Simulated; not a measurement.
# Ca₅Zn₃ seen along its three axes

Ca₅Zn₃, tetragonal, space group I4/mcm (No. 140), a = 7.738 Å and c = 15.101 Å. This is the relaxed structure, by PBEsol.

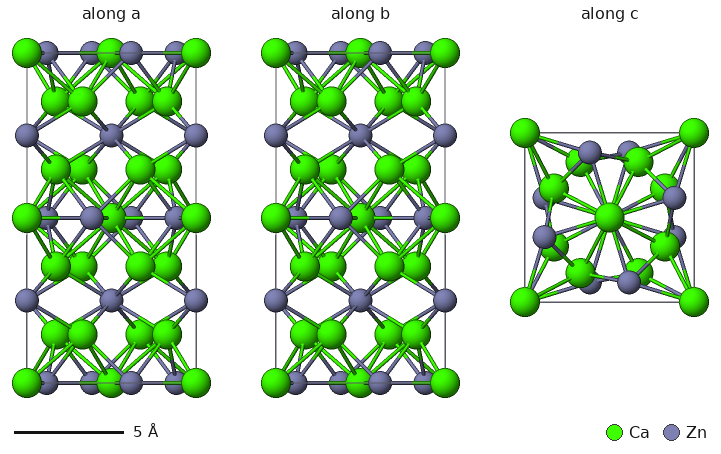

Down c the outline of the cell is a square, 7.74 Å on a side. The other two views show the cell's height c = 15.10 Å.

Atoms that lie behind one another merge in such a view: the 53 balls drawn show at 43 places down a, 43 places down b and 21 places down c.

Whether Ca₅Zn₃ takes this structure at room conditions isn't tested here.

Run time: 2.3 min on 4 threads of Arm Neoverse V2, shared host (cell relaxation, PBEsol, Ca5Zn3, 16 atoms, k-mesh 7×7×7, cutoff 420 eV).
